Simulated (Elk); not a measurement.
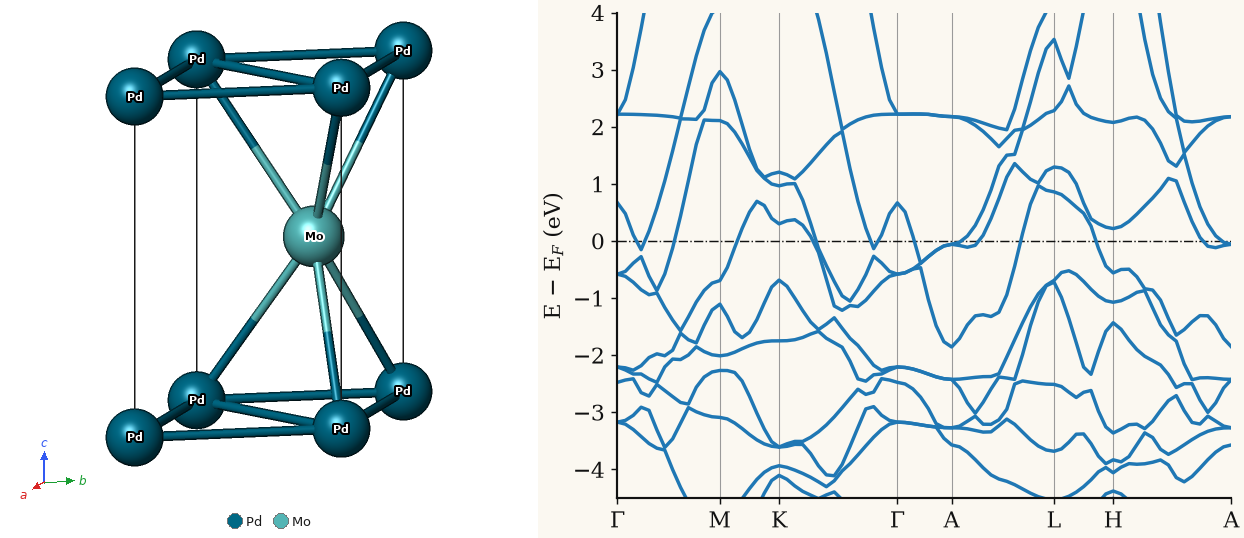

What does this figure show?

Band structure of MoPd, space group P-6m2 (No. 187), 2 atoms in the cell (a = 2.794 Å, c = 4.566 Å (hexagonal axes)), beside the structure. Level of theory: PBEsol, all-electron APW+lo, no spin polarisation, no spin-orbit coupling, 11×11×6 k mesh, Fermi-Dirac smearing of 0.05 eV; code Elk. Energies are counted from the Fermi level. The path runs straight from each named point to the next.

A metal: bands cross the Fermi level along this path. At H the nearest levels lie 0.56 eV below and 0.22 eV above the Fermi level.

The cell comes from a database of computed structures, and whether it is the stable form of this composition wasn't checked. Bands are joined in order of energy, so crossings between the computed points show as kinks or gaps.

Cost: the PBEsol band structure behind this (2 atoms in its input) needed 80 s of wall time on 2 threads of Arm Neoverse V1. Launch command: `OMP_NUM_THREADS=2 elk`. The host was shared with other jobs.
